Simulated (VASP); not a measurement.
# In₂Ni₃Se₂ seen along its three axes

In₂Ni₃Se₂ (space group R3̄m, No. 166), with a = 5.481 Å and c = 14.318 Å. Cell and atoms were relaxed with optB88-vdW in VASP.

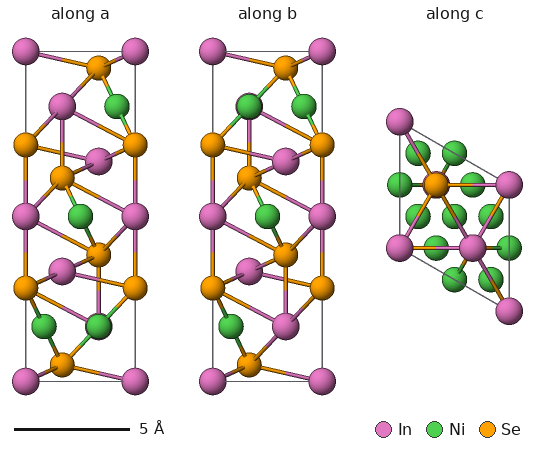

Down c the outline of the cell is a rhombus with angles of 60° and 120°, 5.48 Å on a side. The other two views show the cell's height c = 14.32 Å.

Atoms that lie behind one another merge in such a view: the 39 balls drawn show at 21 places down a, 21 places down b and 17 places down c.

Cost of the run (VASP, cell relaxation, optB88-vdW, spin-polarised, In2Ni3Se2, 7 atoms, k-mesh 5×5×5, cutoff 520 eV): 17 min of wall time on 8 MPI ranks of AMD EPYC 7R43 (Zen 3), shared host.
